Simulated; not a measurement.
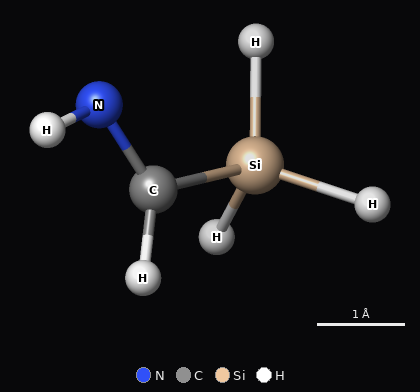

Figure 1. The structure (ball-and-stick view, seen at a tilt).

# Single-point calculation of CH₅NSi

The run: single-point calculation of CH₅NSi. Method and program: RKS PBE-D4/def2-TZVPP.

The geometry comes from this level: PBE0-D4/def2-TZVP.

**Input**
```yaml
crystal:
  periodic: [false, false, false]
  atoms:
    - {symbol: N, position_ang: [-1.417588, -0.066486, -0.958355]}
    - {symbol: C, position_ang: [-0.353303, 0.472153, -0.524070]}
    - {symbol: Si, position_ang: [0.703289, -0.437304, 0.750245]}
    - {symbol: H, position_ang: [-1.890013, 0.531615, -1.640455]}
    - {symbol: H, position_ang: [-0.018305, 1.464110, -0.867931]}
    - {symbol: H, position_ang: [0.825360, 0.408991, 1.968038]}
    - {symbol: H, position_ang: [2.069192, -0.632825, 0.193342]}
    - {symbol: H, position_ang: [0.081366, -1.740254, 1.079184]}
basis:
  gaussian: {orbitals: def2-TZVPP}
hamiltonian: {xc: pbe, dispersion: d4}
```

Launch command:
```bash
dft run in.yaml --threads 2 --pin off --events-out ev --progress --plain --max-ram 4352MiB
```

**The program's output**
```
Functional definition: PBE
  name "PBE"
  cite "Perdew, Burke & Ernzerhof, Phys. Rev. Lett. 77, 3865 (1996) doi:10.1103/PhysRevLett.77.3865"
  parent pbe
  parameter kappa = 0.804
  parameter beta = 0.06672455060314922
  exchange = pbe_x(kappa = kappa, mu = beta*pi^2/3)
  correlation = pbe_c(beta = beta)
918 factors; their error is unknown
mean field evaluation 1: about -10471.4966 eV, gradient 5.7e1 eV
mean field evaluation 2: about -10448.8446 eV, gradient 1.1e2 eV
mean field evaluation 4: about -10478.1780 eV, gradient 1.7e1 eV
mean field evaluation 8: about -10478.8102 eV, gradient 3.6e-1 eV
mean field evaluation 16: about -10478.8103 eV, gradient 3.2e-5 eV
mean field -10478.81034968 eV, -385.0891775582 hartree, gradient 3.2e-5 eV, S^2 0.000000; 0 other end points of the search recorded, 0 dependent functions left out
reference -10478.81038846 eV, -385.0891789833 hartree; 16, 16 occupied and 158, 158 virtual orbitals, 918 factors
Total energy: -10478.93375531 eV, -385.0937126314 hartree
```

**Key numbers**

```csv
quantity,value
outcome,converged
total energy,−10478.9338 eV
mean-field energy,−10478.8104 eV
dispersion energy,−0.1234 eV
SCF solution under orbital rotations,stable
hardware,"2 threads of Arm Neoverse V2, 23 GiB of memory available, shared host"
wall time,1.1 s (CPU time 2.1 s)
peak memory,0.16 GiB
```
